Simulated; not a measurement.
# Band structure of WS₂, by element

WS₂, hexagonal, space group P6₃/mmc (No. 194); a = 3.153 Å and c = 12.323 Å. A PBE calculation with spin–orbit coupling by the program (a plane-wave cutoff of 1007 eV and 12 × 12 × 4 k-points). The size of the dots shows how much of each state lies on each element, as shares of the weight projected on atoms.

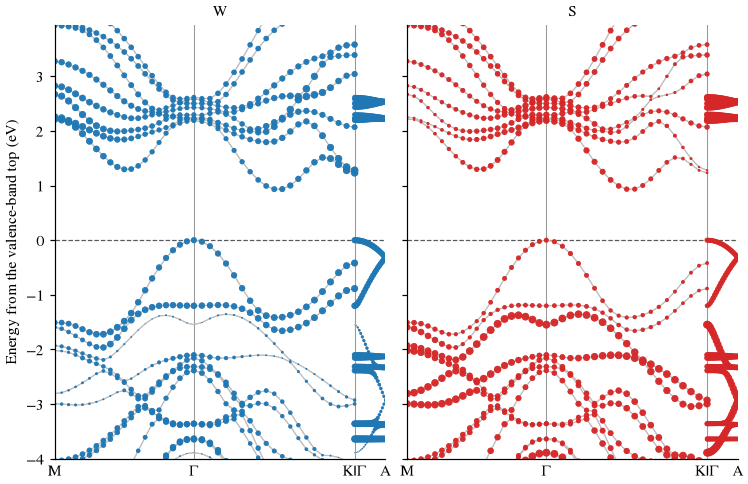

At the valence-band top, at Γ, 60 % of the weight lies on W and 40 % on S. At the conduction-band bottom, between K and Γ (about 50 % of the way from K), 55 % of the weight lies on W and 45 % on S. Along this path the valence-band top lies at Γ and the conduction-band bottom between K and Γ (about 50 % of the way from K). That makes an indirect gap of 0.93 eV. Vertical transitions start at 1.65 eV, at K. Gaps from PBE tend to fall short of measured ones, often by a third or more.

The run (SCF and bands, PBE, spin-orbit, WS2, 6 atoms, k-mesh 12×12×4, cutoff 1006.8 eV) took 6.4 min on 4 threads of Intel Xeon at 2.50GHz (Skylake/Cascade Lake), shared host.
